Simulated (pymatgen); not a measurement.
# SrAg₅ seen with X-rays and with neutrons

SrAg₅ in the hexagonal space group P6/mmm; a = 5.675 Å and c = 4.619 Å. The two patterns below are simulations from the same structure, for Cu Kα₁ radiation (1.5406 Å) and neutrons of 1.622 Å (without magnetic scattering). The axis d doesn’t depend on the wavelength, so lines of the same planes stand at the same place.

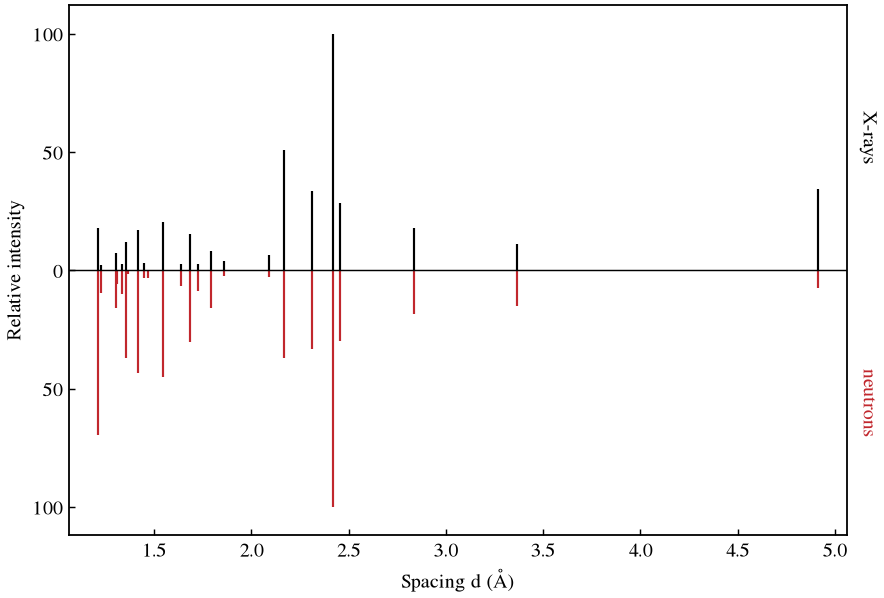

(111), at d = 2.418 Å, is the strongest line with both in the range shown. (222) goes from 18 % with X-rays to 69 % with neutrons. (100) goes from 34 % with X-rays to 7 % with neutrons. X-rays scatter from electrons, so Ag with 47 of them outweighs Sr with 38, and the atoms' scattering falls off towards small d. Neutrons scatter from nuclei, without such a fall-off, and with scattering lengths that have nothing to do with the number of electrons: 5.9 fm for Ag and 7.0 fm for Sr. The X-ray pattern was computed with a B factor of 1.1 Å², the neutron pattern with the atoms at rest. Both patterns are scaled to their strongest line in the range shown; lines under about 2 % are missing.

Wall times of the underlying runs (pymatgen, SrAg5), all on 1 thread of Arm Neoverse V1, shared host:

| run | wall time |
| --- | --- |
| X-ray powder pattern | 1.6 s |
| neutron powder pattern | 1.5 s |
